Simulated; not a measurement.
# Knight shift of Cu: the part of the electron spins

Copper (Cu) in the cubic space group Fm3̄m. In a metal the field turns over some spins near the Fermi level, and their density at a nucleus adds to the field there. This was computed with PBE, by applying a field of 300 T to the spins on a 31 × 31 × 31 k-mesh and dividing the contact field by it.

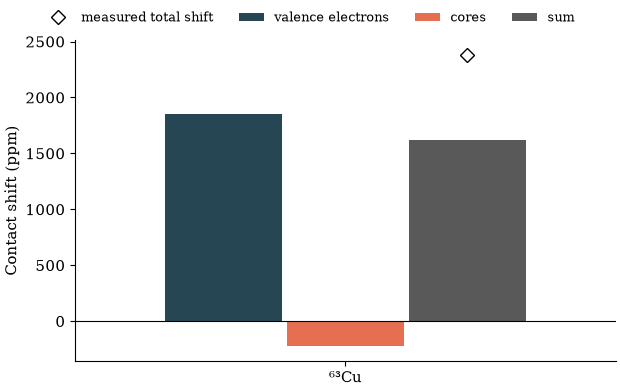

⁶³Cu has a contact shift of 1623 ppm (0.16 %). The measured shift of ⁶³Cu is 2380 ppm, in “Spin and orbital magnetic response in metals: susceptibility and NMR shifts” (2007, arXiv:0707.1531), which quotes earlier work. With 0.05 eV of smearing instead of 0.1 eV the shift of Cu comes to 1850 ppm, which shows how far such numbers can be trusted.

Measured cost of this study's runs, whether or not they are used above (PBE, spin-polarised, Cu, 1 atom, k-mesh 31×31×31, cutoff 420 eV), all on 2 threads of Arm Neoverse N1, shared host:

| run | wall time |
| --- | --- |
| SCF, fields at the nuclei and DOS | 34 s |
| SCF and fields at the nuclei | 29 s |
